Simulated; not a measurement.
# GaN: how the Seebeck coefficient falls with doping

GaN, cubic, space group Fm3̄m (No. 225), with a = 4.182 Å. Bands from Quantum ESPRESSO (LDA, 22 × 22 × 22 k-points) were interpolated to a fine mesh. Transport follows from them with one relaxation time τ for all states and with bands that stay as they are when carriers are added. The cell was relaxed with the same functional.

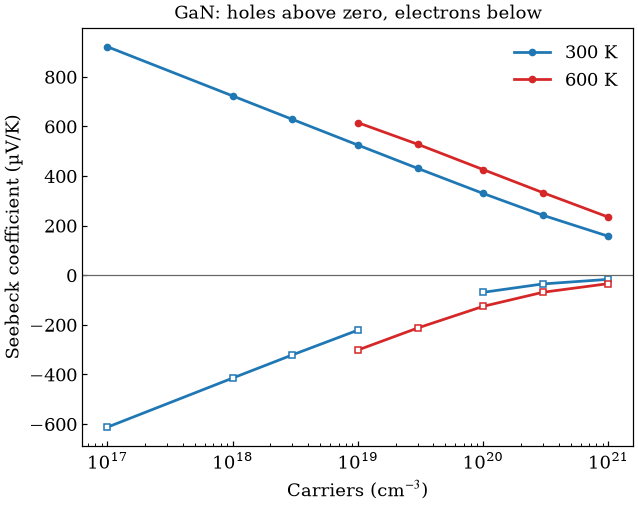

With 10²⁰ carriers per cm³ at 300 K, holes give 329 µV/K and electrons −69 µV/K. The larger value goes with the band edge that holds more states: the density-of-states masses at 300 K are 6.0 m_e for holes and 0.56 m_e for electrons, all valleys counted. Between 10¹⁸ and 10¹⁹ cm⁻³ |S| of electrons falls by 193 µV/K, close to (k_B/e) ln 10 = 198 µV/K, the step per tenfold doping when carriers are few enough for Boltzmann statistics. From 10²⁰ to 10²¹ cm⁻³ |S| of electrons falls by only 52 µV/K; at the heavier doping the Fermi level lies 0.63 eV inside the band. At every doping shown |S| is larger at 600 K than at 300 K. Points that the mesh of k-points doesn't resolve are missing. Hot, lightly doped points are missing where electrons and holes conduct together: their S depends on the gap, and LDA tends to make it too small. GaN normally takes another structure (P6₃mc).

Values given without a source come from calculations.

Measured cost of this study's runs, whether or not they are used above (Quantum ESPRESSO's pw.x, LDA, GaN, 2 atoms, cutoff 114 Ry), all on 4 MPI ranks of Arm Neoverse V1, shared host:

| run | k-mesh | dense mesh | runs | wall time |
| --- | --- | --- | --- | --- |
| SCF | 8×8×8 | – | 1 | 5.9 s |
| cell relaxation | 12×12×12 | – | 1 | 68 s |
| SCF | 12×12×12 | – | 1 | 17 s |
| states at fixed density | 22×22×22 | 22×22×22 | 1 | 32 s |
| bands at fixed density | – | – | 4 | 2.3 to 11 s each |

Each time is that of one step. Some steps read the files of earlier runs, which need not all be listed here.

[This study's Quantum ESPRESSO runs used version 7.5.]
